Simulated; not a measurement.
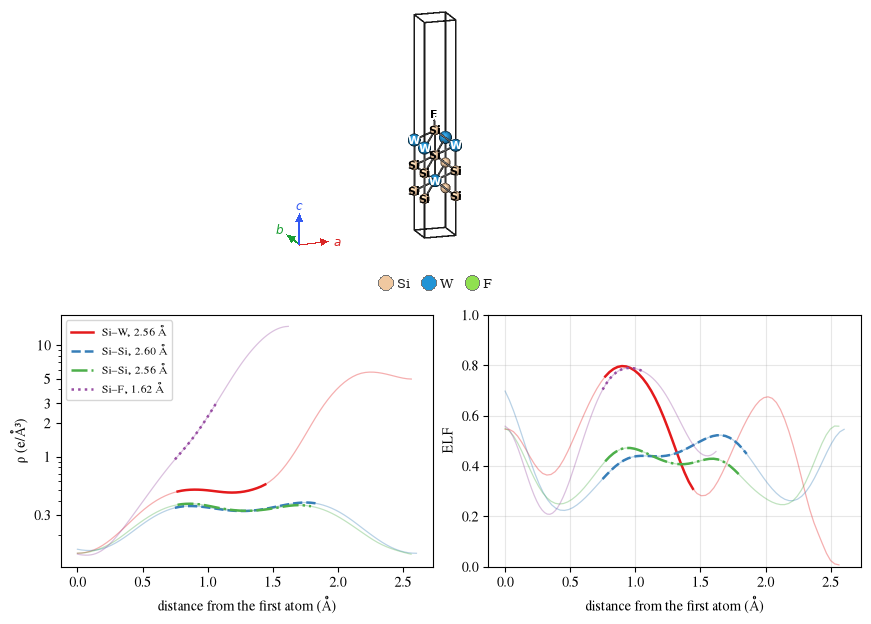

Figure 1: Si4W2F (slab). Valence electron density and electron localisation function along straight lines between neighbouring atoms. Thin, pale parts lie inside the atomic spheres. The structure is drawn too.

A point of a scan over the structure, not its minimum; not relaxed (largest force 0.5 eV/Å); computed without spin polarisation; PAW files of the earlier set (soft_1).

Theory: DFT PBE, scalar-relativistic, plane waves, PAW.

The density is the valence pseudo-density of a PAW calculation; it isn't the true density close to the nuclei.

Input

```
crystal:
  lattice:
    - [3.2292919635, 0.0, 0.0]
    - [0.0, 3.2292919635, 0.0]
    - [0.0, 0.0, 21.9372962601]
  atoms:
    - { symbol: Si, position: [0.0, 0.0, 0.1823378758] }
    - { symbol: W, position: [0.5, 0.5, 0.2416639886] }
    - { symbol: Si, position: [0.0, 0.0, 0.3009901014] }
    - { symbol: Si, position: [0.5, 0.5, 0.3590107496] }
    - { symbol: W, position: [0.0, 0.0, 0.4178382285] }
    - { symbol: Si, position: [0.5, 0.5, 0.4757786072] }
    - { symbol: F, position: [0.5, 0.625, 0.547246002] }
basis:
  ecutwfc: 420
kpoints:
  mp_grid: { grid: [8, 8, 1] }
hamiltonian:
  xc: pbe
  pseudopotentials: { kind: paw, paw: { folder: soft_1 } }
scf:
  occupations: { method: gaussian, width: 0.1 }
output:
  forces: true
  eigenvalues: true
  write_density: true
  write_potential: true
  elf: true
  volumetric_format: npy
relax:
  adjacent_minimum: "off"
  f_tol: 0.025
  max_steps: 16
  constraints: [{ sites: [0, 1, 2, 3, 4, 5] }, { sites: [6], fix: xy }]
efield:
  axis: 3
  dipole_correction: true
  ramp_width: 0.04
```

Launched as:

```sh
dft run input.yaml --threads 1 --pin off --max-ram 3072MiB --backend cpu --events-out ev --progress --plain --runs-dir out
```

> Compare the contacts.

Si–W (2.56 Å): ρ at the midpoint is about 0.49 e/Å³; the ELF peaks at about 0.80 in the valence shell of Si, 0.9 Å from its nucleus, and is about 0.50 at the midpoint.
Si–Si (2.60 Å): the density is about 0.33 e/Å³ at the midpoint; the ELF peaks at about 0.50 in the valence shell of Si, 0.9 Å from its nucleus, and is about 0.45 at the midpoint.
Si–Si (2.56 Å): ρ is about 0.33 e/Å³ halfway; the ELF is about 0.40 at the midpoint.
Si–F (1.62 Å): ρ at the midpoint is about 1.1 e/Å³; the ELF peaks at about 0.80 between the atoms.

Run time: the PBE relaxation behind this (7 atoms in its input) needed 32 s on one thread of Arm Neoverse V2, with a peak memory of 0.47 GiB. The host was shared, and the program was a development build.
